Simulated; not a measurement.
# Electron–phonon coupling of Ag on finer and finer meshes

Silver (Ag) in the cubic space group Fm3̄m, a = 4.151 Å. Computed with PBE. λ is the coupling constant of electrons and phonons, and the mesh of the coupling is the one on which the scattering of electrons was summed.

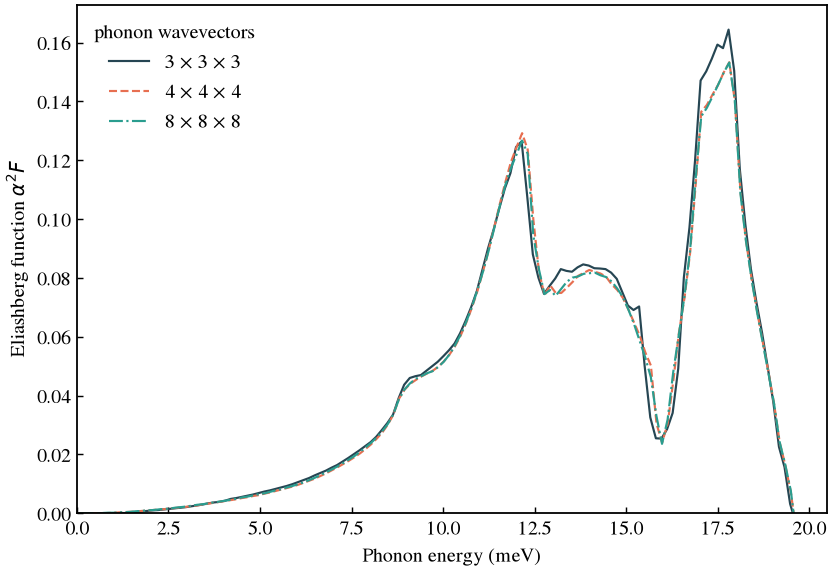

| phonon wavevectors | k-points | mesh of the coupling | λ | resistivity at 300 K (μΩ cm) |
| --- | --- | --- | --- | --- |
| 3 × 3 × 3 | 9 × 9 × 9 | 16 × 16 × 16 | 0.147 | 1.95 |
| 4 × 4 × 4 | 20 × 20 × 20 | 32 × 32 × 32 | 0.144 | 1.95 |
| 8 × 8 × 8 | 24 × 24 × 24 | 40 × 40 × 40 | 0.144 | 1.93 |

From the coarsest to the finest set of meshes λ goes from 0.147 to 0.144; the last step changes it by 0.1 %. The meshes of electrons and phonons grow together, so the change belongs to both. Halving the mesh of the coupling within the last run changes λ by 2 %, so it is settled no better than that. How far the last value still is from that of endlessly fine meshes can't be read off these runs.

What the underlying runs cost (DFPT phonons and electron-phonon coupling, PBE, Ag, 1 atom, cutoff 420 eV), all on 1 × NVIDIA GB200 (shared by up to 2 runs) with 16 threads of Arm Neoverse V2, shared host:

| k-mesh | q-mesh | dense mesh | wall time |
| --- | --- | --- | --- |
| 9×9×9 | 3×3×3 | 16×16×16 | 8 s |
| 20×20×20 | 4×4×4 | 32×32×32 | 28 s |
| 24×24×24 | 8×8×8 | 40×40×40 | 2.6 min |
